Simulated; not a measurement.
## Electronic structure of CaF$_{3}$ in real space

```cif
data_structure
_symmetry_space_group_name_H-M 'P 1'
_symmetry_Int_Tables_number 1
_cell_length_a 5.3723
_cell_length_b 6.4454
_cell_length_c 5.3723
_cell_angle_alpha 90.000
_cell_angle_beta 90.000
_cell_angle_gamma 90.000
_cell_volume 186.03
loop_
_atom_site_label
_atom_site_type_symbol
_atom_site_fract_x
_atom_site_fract_y
_atom_site_fract_z
_atom_site_occupancy
Ca1 Ca 0.50000 0.50000 0.00000 1
Ca2 Ca 0.00000 0.00000 0.00000 1
F1 F 0.75000 0.75000 0.25000 1
F2 F 0.25000 0.25000 0.25000 1
F3 F 0.25000 0.75000 0.25000 1
F4 F 0.75000 0.25000 0.25000 1
F5 F 0.00000 0.50000 0.00000 1
F6 F 0.50000 0.00000 0.00000 1
Ca3 Ca 0.00000 0.50000 0.50000 1
Ca4 Ca 0.50000 0.00000 0.50000 1
F7 F 0.25000 0.75000 0.75000 1
F8 F 0.75000 0.25000 0.75000 1
F9 F 0.75000 0.75000 0.75000 1
F10 F 0.25000 0.25000 0.75000 1
F11 F 0.50000 0.50000 0.50000 1
F12 F 0.00000 0.00000 0.50000 1
```

Space group I4/mmm; a structure from a database of computed crystals, not necessarily the ambient phase; computed pressure about −4 GPa in this cell; spin-polarised.

The calculation used DFT PBEsol, scalar-relativistic, plane waves, PAW.

The density is the valence pseudo-density of a PAW calculation; it isn't the true density close to the nuclei.

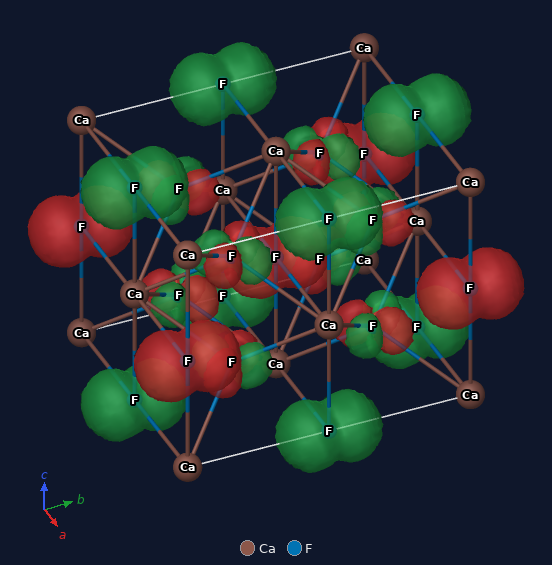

Figure 1. Isosurfaces of the spin density (up minus down) at +0.015 (green) and −0.015 e/Å³ (red), seen at an oblique angle. Sticks mark near contacts.

> Which atoms carry the moments, and with what signs?

The spin density sits on F: +0.5 μB (×2) and −0.5 μB (×2) in one cell of 16 atoms: antiferromagnetic in this solution, which needn't be the ground state, with every nearest magnetic neighbour opposed. The cell of the calculation (8 atoms) carries 0.0 μB of net spin moment.

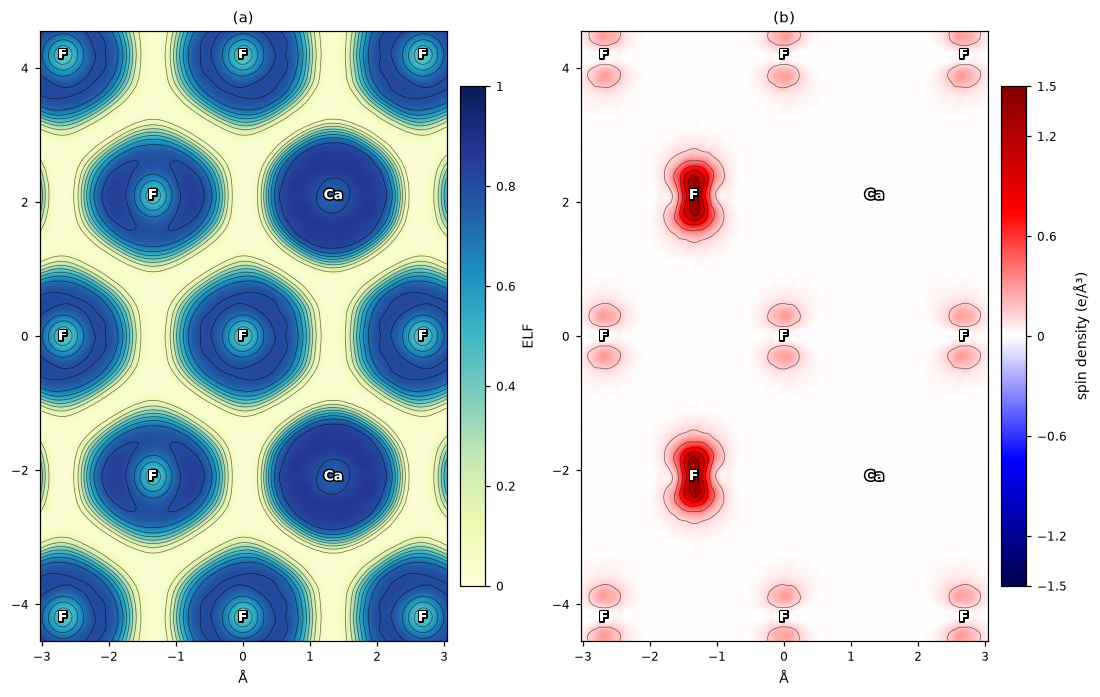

Figure 2. (a) ELF; (b) magnetisation density (up minus down) on the (11̄0) plane of the cell of the magnetic structure.

> What does the map show?

- Atoms in the plane: F and Ca.
- Ca–F (2.49 Å): the ELF is about 0.05 at the midpoint (no localised pair shows between them).
- Ca–F (2.69 Å): the ELF is about 0 at the midpoint: no shared electron pair shows on this line.
- The features right at Ca lie inside the PAW spheres, where the map follows smoothed inner orbitals and isn't to be read closely.

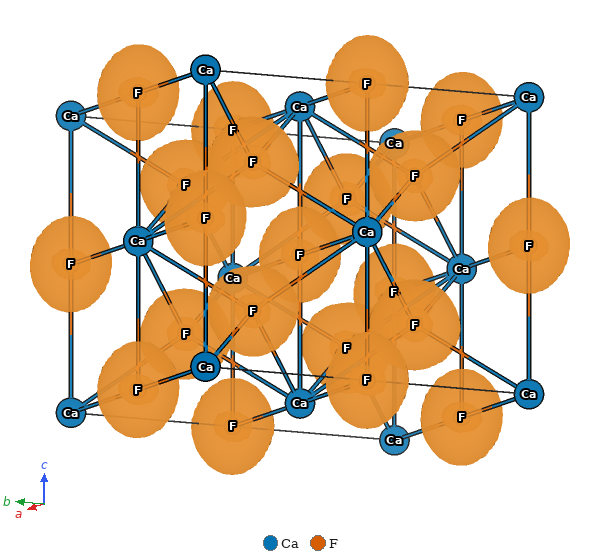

Figure 3. Isosurface of the ELF at 0.7 (orange), seen at an oblique angle. Only the valence region is drawn (cores and ρ < 0.01 e/Å³ removed). Sticks mark near contacts.

> Where are the electrons localised?

The ELF exceeds this value in twelve regions wrapped around F (the valence shell of each), counted in one cell of 16 atoms. Regions shared between cells count once.

> Does the calculation make it a metal, or give it a gap?

It is gapless in this calculation (a metal or semimetal).

Timing: the PBEsol single point behind this (8 atoms in its input) took 4.4 min (wall time) on one thread of Intel Xeon at 2.5 GHz (Skylake/Cascade Lake), with a peak memory of 1.4 GiB. The command was `dft run input.yaml --threads 1 --pin off --max-ram 2560MiB --backend cpu --events-out ev --progress --plain --runs-dir out`. The host was shared, and the program was a development build.
